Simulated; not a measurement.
# C₂H₃Cl₂Si radical: reading failed and doubtful runs

3 inputs were typed for C₂H₃Cl₂Si radical. Each is run as it stands; the log then has to tell whether the result can be used.

Program: an electronic-structure code, Gaussian basis. Level of theory: the settings change from run to run. These are calculated values, not measurements.

## (1) The molecule

An earlier PBE0-D4 in a triple-zeta def2 set relaxation fixed the geometry.

SMILES `[CH]=C[SiH](Cl)Cl`, 8 atoms, charge 0, spin multiplicity 2.

Atoms are counted from 1 here; the program's logs count them from 0.

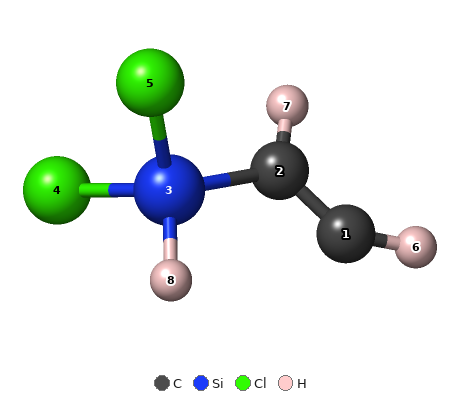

The structure; carbon dark grey, silicon blue, chlorine green, hydrogen pink; atoms are numbered from 1 in the order of the file.

As a file:

```
C    -0.46720    1.54984    0.65926
C    -0.19362    0.27914    0.73789
Si    0.30160   -0.63585   -0.79109
Cl   -1.01313   -2.16663   -1.13088
Cl    2.16415   -1.44353   -0.53459
H    -0.77255    2.37645    1.28565
H    -0.24963   -0.26211    1.68903
H     0.32248    0.24559   -1.97106
```

## (2) Input 1

in.yaml

```yaml
crystal:
  periodic: [false, false, false]
  atoms:
    - {symbol: C, position_ang: [-0.467204, 1.549841, 0.659263]}
    - {symbol: C, position_ang: [-0.193615, 0.279140, 0.737886]}
    - {symbol: Si, position_ang: [0.301599, -0.635846, -0.791093]}
    - {symbol: Cl, position_ang: [-1.013128, -2.166627, -1.130880]}
    - {symbol: Cl, position_ang: [2.164150, -1.443534, -0.534591]}
    - {symbol: H, position_ang: [-0.772548, 2.376448, 1.285646]}
    - {symbol: H, position_ang: [-0.249630, -0.262110, 1.689032]}
    - {symbol: H, position_ang: [0.322478, 0.245591, -1.971064]}
basis:
  gaussian: {orbitals: 6-31G, final_grid: {core_spheres: 1, valence_spheres: 1, degree: 1}}
magnetization: {spin_polarized: true, initial_magnetization: 1}
hamiltonian: {xc: {name: wB97M-V}}
output: {forces: true}
```

Run with:

```sh
$ dft run in.yaml --threads 4 --pin off --events-out ev --progress --plain --max-ram 10444MiB
```

What it wrote (excerpt; [...] marks lines left out):

```text
Functional definition: wB97M-V
  name "wB97M-V"
  cite "Mardirossian & Head-Gordon, J. Chem. Phys. 144, 214110 (2016) doi:10.1063/1.4952647"
  cite "Becke, J. Chem. Phys. 107, 8554 (1997) doi:10.1063/1.475007"
  cite "Vydrov & Van Voorhis, J. Chem. Phys. 133, 244103 (2010) doi:10.1063/1.3521275"
  # Of w^i u^j: cxij and so on, Table III.
[...]
  gx(w, u) = 1 - cx + cx01*u + cx10*w
  gss(w, u) = css00 + css04*u^4 + css10*w + css20*w^2 + css43*w^4*u^3
  gos(w, u) = cos00 + cos10*w + (cos20 + cos21*u)*w^2 + (cos60 + cos61*u)*w^6
[...]
      + integral(e_c_pw_mod_opposite_spin*gos(b97_w_opposite, b97_u_opposite)) + vv10(b, c)
770 factors; integrals over basis functions are off by at most 2.5e-4 eV
264 factors; integrals over basis functions are off by at most 4.0e-6 eV
[...]
mean field -35024.16983633 eV, -1287.1145012500 hartree, gradient 4.3e-5 eV, S^2 0.841145; 0 other end points of the search recorded, 0 dependent functions left out
[...]
reference -35024.16984055 eV, -1287.1145014052 hartree; 32, 31 occupied and 31, 32 virtual orbitals, 770 factors
Total energy: -35024.16984055 eV, -1287.1145014052 hartree
Atom 0 at    -0.467204     1.549841     0.659263 Å, force     1.875937   -11.608427     4.047220 eV/Å
Atom 1 at    -0.193615     0.279140     0.737886 Å, force    -0.968648    11.462318    -8.676525 eV/Å
Atom 2 at     0.301599    -0.635846    -0.791093 Å, force    -1.168798     0.750293     5.303579 eV/Å
Atom 3 at    -1.013128    -2.166627    -1.130880 Å, force    -1.950798     0.345437    -0.691600 eV/Å
Atom 4 at     2.164150    -1.443534    -0.534591 Å, force     1.730289     1.187473     0.001008 eV/Å
Atom 5 at    -0.772548     2.376448     1.285646 Å, force     0.126314    -0.506842    -0.060671 eV/Å
Atom 6 at    -0.249630    -0.262110     1.689032 Å, force     0.090141     0.114257    -0.621905 eV/Å
Atom 7 at     0.322478     0.245591    -1.971064 Å, force     0.265564    -1.744510     0.698893 eV/Å
Dipole moment:    -0.231423     0.736393     0.340863 e Å
```

It took 4.3 s on 4 threads of Arm Neoverse V2, shared host.

Diagnosis: It ended without an error, which proves nothing about the input. The integration grid is far too coarse. Its energy carries the error of the grid. To mend it, drop final_grid and take the default grid.

## (3) Input 2

in.yaml

```yaml
crystal:
  periodic: [false, false, false]
  atoms:
    - {symbol: C, position_ang: [-0.467204, 1.549841, 0.659263]}
    - {symbol: C, position_ang: [-0.193615, 0.279140, 0.737886]}
    - {symbol: Si, position_ang: [0.301599, -0.635846, -0.791093]}
    - {symbol: Cl, position_ang: [-1.013128, -2.166627, -1.130880]}
    - {symbol: Cl, position_ang: [2.164150, -1.443534, -0.534591]}
    - {symbol: H, position_ang: [-0.772548, 2.376448, 1.285646]}
    - {symbol: H, position_ang: [-0.249630, -0.262110, 1.689032]}
    - {symbol: H, position_ang: [0.322478, 0.245591, -1.971064]}
basis:
  gaussian: {orbitals: aug-pcseg-2, point_charges: [{charge: 0.50, position_ang: [5.988, -0.358, -0.405]}]}
total_charge: -1
hamiltonian: {xc: {name: HF}}
correlation: {method: mp2, frozen_orbitals: {C: 0}}
output: {forces: true}
```

Launched as before.

What it wrote:

```text
Functional definition: HF
  name "HF"
  cite "Fock, Z. Phys. 61, 126 (1930) doi:10.1007/BF01340294"
  parent pbe
  exchange = exact_x
  correlation = 0
Error: "frozen_orbitals" has no count for Si
```

It took 0.05 s on 4 threads of Arm Neoverse V2, shared host.

What is wrong: Refused before any calculation. Frozen orbitals are typed for one element alone, and the program wants a count for each. It also asks for charge -1 and multiplicity 1, another species or state than the molecule above. Cure: leave frozen_orbitals out, or give every element a count that its core really has, and remove the point charge, and set charge and spin to those of the species named.

## (4) Input 3

in.yaml

```yaml
crystal:
  periodic: [false, false, false]
  atoms:
    - {symbol: C, position_ang: [-0.467204, 1.549841, 0.659263]}
    - {symbol: C, position_ang: [-0.193615, 0.279140, 0.737886]}
    - {symbol: Si, position_ang: [0.301599, -0.635846, -0.791093]}
    - {symbol: Cl, position_ang: [-1.013128, -2.166627, -1.130880]}
    - {symbol: Cl, position_ang: [2.164150, -1.443534, -0.534591]}
    - {symbol: H, position_ang: [-0.772548, 2.376448, 1.285646]}
    - {symbol: H, position_ang: [-0.249630, -0.262110, 1.689032]}
    - {symbol: H, position_ang: [0.322478, 0.245591, -1.971064]}
basis:
  gaussian: {orbitals: STO-3G}
magnetization: {spin_polarized: true, initial_magnetization: 2}
hamiltonian: {xc: {name: PBE0}}
```

The command is unchanged.

What it wrote:

```text
Error: a molecule whose nuclei and cores have a total charge of 63 cannot have a net charge of 0 together with 2 unpaired electrons
```

Wall time 0.05 s (4 threads of Arm Neoverse V2, shared host).

What is wrong: The program refused the input. The number of unpaired electrons doesn't fit the electron count. Fix: make charge and initial_magnetization agree: an even electron count takes an even number of unpaired electrons.

## (5) Summary

```
input            level      ended                                                                                    cause    time
    1    wB97M-V/6-31G  converged                                                   the integration grid is far too coarse   4.3 s
    2  MP2/aug-pcseg-2    refused  frozen orbitals are typed for one element alone, and the program wants a count for each  0.05 s
    3      PBE0/STO-3G    refused                          the number of unpaired electrons doesn't fit the electron count  0.05 s
```

In words: 1 converged, 2 refused. A refusal costs next to no computing time. The dangerous case is the input that converges on a wrong geometry, charge, spin, basis or grid: often only a look at the input shows it.
